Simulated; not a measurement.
# Quasiparticle gap of TiO2 (Anatase)

Aim: the quasiparticle gap of TiO2 (Anatase), starting from PBE.

Method: PBE, then G0W0 on it, plane waves, PAW.

**Experimental background.**

- Gap 3.87 eV: direct optical gap from Tauc plot; UV-vis absorption, Tauc plot; film (thin TiO2 layer grown by atomic layer deposition) (“Development of 2-in-1 Sensors for the Safety Assessment of Lithium-Ion Batteries via Early Detection of Vapors Produced by Electrolyte Solvents”, 2023, pmc:10251352).

- Gap 3.19 eV: indirect optical gap from Tauc plot; UV-vis diffuse reflectance, Kubelka-Munk and Tauc analysis; powder (commercial anatase powder, 97.5 wt% anatase with 2.5 wt% rutile, before torsion processing) (“Impact of high-pressure columbite phase of titanium dioxide (TiO2) on catalytic photoconversion of plastic waste and Simultaneous hydrogen (H2) production”, 2024, arxiv:2412.00500).

- Gap 3.293 eV: indirect optical gap from reflection cut-off wavelength, 126 nm particles (bulk-like); UV-VIS-NIR reflection spectroscopy; 300 K; powder (commercial powder, mean particle diameter 126 nm, hand pressed) (“Part I: determination of a structure/property transformation mechanism responsible for changes in the point of zero change of anatase titania with decreasing particle size”, 2024, pmc:11477903).

- Gap 3.98 eV: direct quasiparticle gap around Gamma; experiment quoted from earlier work; bulk crystal (anatase, value from earlier experiment) (quoted in “Giant exciton Mott density in anatase TiO2”, 2020, arxiv:2007.10051).

- Gap 3.17 eV: gap from valence band edge and flat band potential; valence-band XPS and Mott-Schottky plots; film (“Enhancement of Titania Photoanode Performance by Sandwiching Copper between Two Titania Layers”, 2020, pmc:7579609).

This is a selection; 13 further reports are not listed.

Report form: the programs' logs are mostly left out.

## Step 1: Set-up

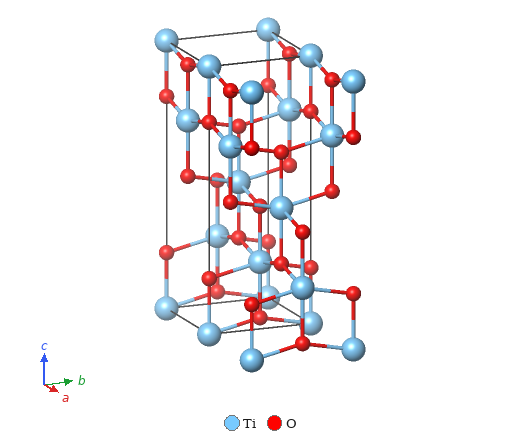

The cell as given, slightly off an axis (titanium blue, oxygen red). 2×1×1 cells are drawn. This picture shows the conventional cell, with its axes. Some periodic images of atoms are drawn too.

The cell and positions come from the Crystallography Open Database and are kept as given unless a step says otherwise. The default PAW set here is soft_1. Its files were made with PBE.

## Step 2: Bands along the symmetry lines

The cheap functional maps the bands first; the places of the edges decide which points the dearer methods must see.

This step: DFT, PBE, plane waves, PAW.

Input file input.yaml:

```yaml
crystal:
  lattice:
    - [-1.8921, 1.8921, 4.7573]
    - [1.8921, -1.8921, 4.7573]
    - [1.8921, 1.8921, -4.7573]
  atoms:
    - { symbol: Ti, position: [0.0, 0.0, 0.0] }
    - { symbol: Ti, position: [0.75, 0.25, 0.5] }
    - { symbol: O, position: [0.2081, 0.2081, 0.0] }
    - { symbol: O, position: [0.9581, 0.4581, 0.5] }
    - { symbol: O, position: [0.5419, 0.0419, 0.5] }
    - { symbol: O, position: [0.7919, 0.7919, 0.0] }
kpoints:
  mp_grid: { grid: [8, 8, 8] }
  band_path:
    path:
      - [[0.0, 0.0, 0.0], [0.0, 0.0, 0.5], [0.25, 0.25, 0.25], [0.0, 0.5, 0.0], [0.0, 0.0, 0.0], [0.5, 0.5, -0.5], [0.28954641, 0.71045359, -0.28954641]]
      - [[-0.28954641, 0.28954641, 0.28954641], [0.0, 0.0, 0.0]]
      - [[0.0, 0.0, 0.5], [-0.07909283, 0.07909283, 0.5]]
      - [[0.5, 0.5, -0.07909283], [0.5, 0.5, -0.5]]
    npoints: 10
hamiltonian:
  xc: pbe
  pseudopotentials: { kind: paw, paw: { folder: "./paw" } }
scf:
  occupations: { method: fermi_dirac, width: 0.02 }
  n_extra_bands: 6
output:
  eigenvalues: true
  write_density: true
  write_potential: true
  elf: true
  volumetric_format: npy
```

Started as:

```console
> dft run input.yaml --threads 3 --pin off --max-ram 92160MiB --backend cuda --events-out ev --progress --plain --runs-dir out --devices 1 --max-vram 13GiB
```

It took 8 s on 1 × NVIDIA H100 80GB HBM3 (shared by 6 runs) with 3 threads of AMD EPYC 7R13 (Zen 3), shared host; peak memory 0.93 GiB.

Numbers from this step:

| Item | Value |
| --- | --- |
| filled bands | 24 |
| gap | 2.124 eV |
| valence top at | k = (0.000, 0.000, 0.450) |
| conduction bottom at | Γ |
| least direct gap | 2.463 eV |

The gap is indirect, with the least direct gap 0.34 eV higher.

Electronic bands along the path, in eV, zero at the top of the highest nominally filled band:

```tsv
point	band 21	band 22	band 23	band 24	band 25	band 26	band 27	band 28
Γ	-0.76	-0.76	-0.47	-0.47	2.12	2.86	4.00	4.00
X	-2.06	-2.06	-0.05	-0.05	3.36	3.36	3.83	3.83
P	-1.59	-1.59	-0.25	-0.25	3.59	3.59	3.62	3.62
N	-1.97	-0.95	-0.84	-0.64	3.25	3.57	3.58	3.68
Γ	-0.76	-0.76	-0.47	-0.47	2.12	2.86	4.00	4.00
M	-1.26	-1.26	-0.12	-0.12	2.48	2.48	3.78	3.78
S	-1.19	-0.94	-0.91	-0.82	3.23	3.49	3.59	3.63
jump to S0	-1.19	-0.94	-0.91	-0.82	3.23	3.49	3.59	3.63
Γ	-0.76	-0.76	-0.47	-0.47	2.12	2.86	4.00	4.00
jump to X	-2.06	-2.06	-0.05	-0.05	3.36	3.36	3.83	3.83
R	-1.90	-1.90	-0.09	-0.09	3.33	3.33	3.78	3.78
jump to G	-1.90	-1.90	-0.09	-0.09	3.33	3.33	3.78	3.78
M	-1.26	-1.26	-0.12	-0.12	2.48	2.48	3.78	3.78
```

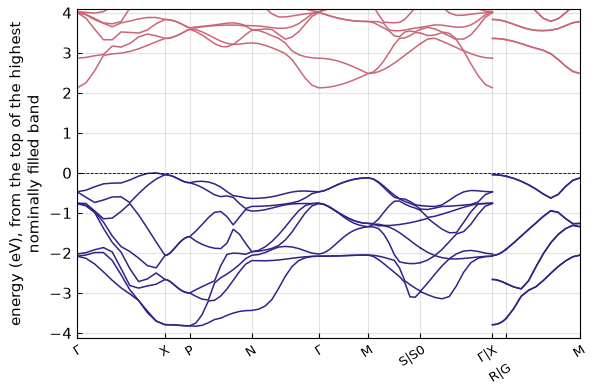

Electronic bands along the path; lines of filled and empty bands in two colours.

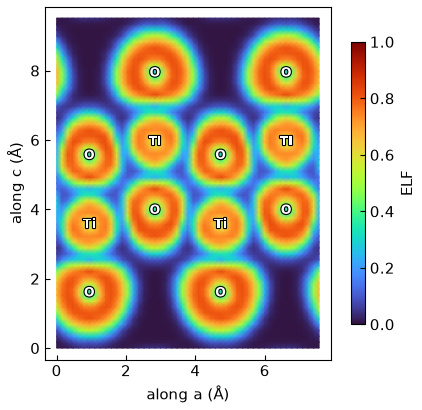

ELF in the ac plane of the conventional cell at fractional y = 0.000, with atoms of Ti and O within 0.2 Å of it. It is the smooth field of the valence electrons, not physical close to the nuclei. The map starts off the cell's origin, so that atoms lie inside it.

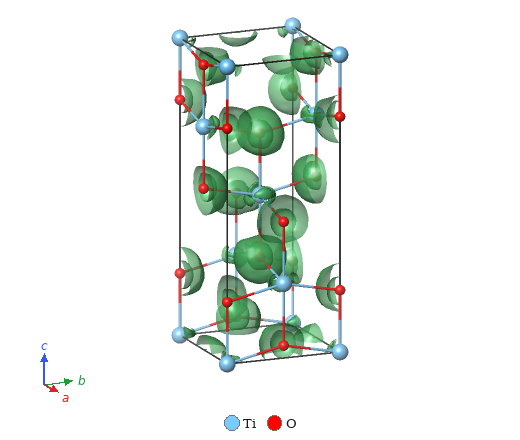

Surface of ELF = 0.75.

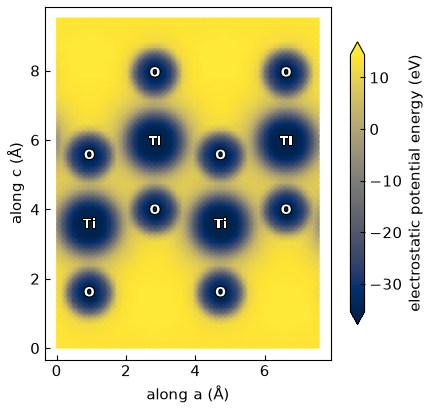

Electrostatic potential energy in the ac plane of the conventional cell at fractional y = 0.000, with atoms of Ti and O within 0.2 Å of it. With pseudopotentials it is smooth inside the atoms' cores, unlike the true potential. The map starts off the cell's origin, so that atoms lie inside it.

## Step 3: The quasiparticle correction

Now the one-shot GW correction: screening in the RPA, then the self-energy of the levels asked for.

This step: G0W0 on PBE, plane waves, PAW.

input.yaml, the sections that differ from step 2:

```yaml
kpoints:
  mp_grid: { grid: [6, 6, 6] }
scf:
  occupations: { method: fixed }
gw:
  n_empty_bands: 539
  ecut_chi: 230.0
  qp_bands: [v2, c2]
  qp_kpoints: band_edges
  screening: { model: contour_deformation }
# crystal, hamiltonian: as in step 2
# output: removed
```

It took 1.7 min on 1 × NVIDIA H100 80GB HBM3 (shared by 6 runs) with 3 threads; peak memory 3.1 GiB; 2.9 min of CPU time.

Numbers from this step:

```yaml
bands_summed: 563
rpa_eps_infinity_on_this_mesh_eigenvalues: 5.992, 6.546, 6.546
plane_waves_in_the_screening_matrix: 559
q_points_in_the_mesh: 216
g0w0_gap_on_the_mesh: 3.661 eV
k_of_the_valence_top: 0, 0, -0.5
k_of_the_conduction_bottom: 0, 0, 0
starting_gap_on_the_mesh: 2.170 eV
z_at_the_valence_top: 0.7038
z_at_the_conduction_bottom: 0.7278
least_direct_g0w0_gap_on_the_computed_points: 3.997 eV
```

The gap on the mesh goes from 2.17 eV to 3.66 eV, a correction of +1.49 eV. Between the two edge states, bare exchange in place of the xc potential would open the gap by 12.59 eV, and correlation takes back 11.10 eV. The start differs from the 2.12 eV found before because this mesh misses an edge.

Limits: finite bands, cutoff and mesh. v1 is the top filled band, c1 the lowest empty one. The levels before and after the correction (eV, zero at the valence-band top of each column):

```tsv
	conduction bottom	valence top
Kohn-Sham	2.17	0.00
G0W0	3.66	0.00
```

```tsv
	level	occupation	energy (eV)
Kohn-Sham	Γ v2-v1	2	-0.427
Kohn-Sham	Γ c1	0	2.170
Kohn-Sham	Γ c2	0	2.909
Kohn-Sham	(0 0 -0.5) v2-v1	2	0.000
Kohn-Sham	(0 0 -0.5) c1-c2	0	3.404
G0W0	Γ v2-v1	2	-0.453
G0W0	Γ c1	0	3.661
G0W0	Γ c2	0	4.497
G0W0	(0 0 -0.5) v2-v1	2	0.000
G0W0	(0 0 -0.5) c1-c2	0	5.005
```

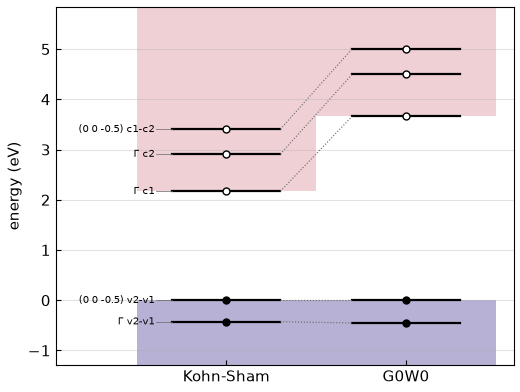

Levels before and after the correction. Shaded: valence and conduction bands. Filled marks are occupied levels, open marks empty ones.

How the two edges are built up, in eV (the quasiparticle level is the starting level plus Σx plus Σc less Vxc):

```tsv
run	edge	start	Σx	Σc	Vxc	Z	QP
G0W0	valence top	7.22	-25.81	4.41	-20.94	0.70	6.75
G0W0	conduction bottom	9.39	-13.08	-6.69	-20.79	0.73	10.41
```

The mesh misses an edge: the PBE gap is 2.17 eV on it and 2.12 eV over path and its own mesh together. Taking the shift of +1.49 eV as rigid gives 3.61 eV for the zone.

## Step 4: What came out

- PBE gap: 2.12 eV, indirect
- G0W0 gap on the mesh: 3.66 eV, from k = (0.000, 0.000, -0.500) to k = Γ
- G0W0 gap over the zone (rigid shift): 3.61 eV
- GW settings: 6×6×6 mesh, 539 empty bands, screening to 230 eV
- known limits: not at the basis limit

**Reading.** G0W0 changes the gap by +1.49 eV, from 2.17 eV to 3.66 eV on the mesh: the valence edge shifts by −0.47 eV and the conduction edge by +1.02 eV on the run's own scale. Z is 0.70 and 0.73 at the edges, as usual for well-defined quasiparticles. The GW step took 1.7 min, about 13 times the 8 s of the PBE step. Bands and cutoff are finite, so the gap is not at the basis limit. The miss can reach some tenths of an eV and take either sign; the mesh is an error of its own. Against experiment, by G0W0@PBE: the direct gap of 4.00 eV lies +0.13 eV from the measured 3.87 eV (direct, 2023); the gap of 3.61 eV lies +0.42 eV from the measured 3.19 eV (indirect, 2024); the gap of 3.61 eV lies +0.32 eV from the measured 3.293 eV (indirect, 300 K, 2024); the direct gap of 4.00 eV lies +0.02 eV from the measured 3.98 eV (electronic, quoted 2020); the gap of 3.61 eV lies +0.44 eV from the measured 3.17 eV (kind not stated, 2020). An exciton line or allowed optical edge lies below the quasiparticle gap by the binding energy; a forbidden edge can push the onset above it. The calculation has static nuclei and no excitons; a measured gap holds zero-point and thermal motion, which mostly lowers it.

[Paths, hosts, dates, memory and timing lines, banners, echoed tables and standing remarks are left out of the program output.]

[Logs are printed without paths, hosts, clocks, repeated set-up lines and the standing remarks that a program may print on its own settings, such as how far it seeks lower states.]

[Runs of the session that timed out or met a known fault of the program may be left out.]

[Cells called generated may have been cut or substituted from an entry of the Crystallography Open Database or the Materials Project.]

[Hosts, paths, dates, database ids (printed as entryN), source tags and the programs' standing remarks are cut or masked in the printed files.]
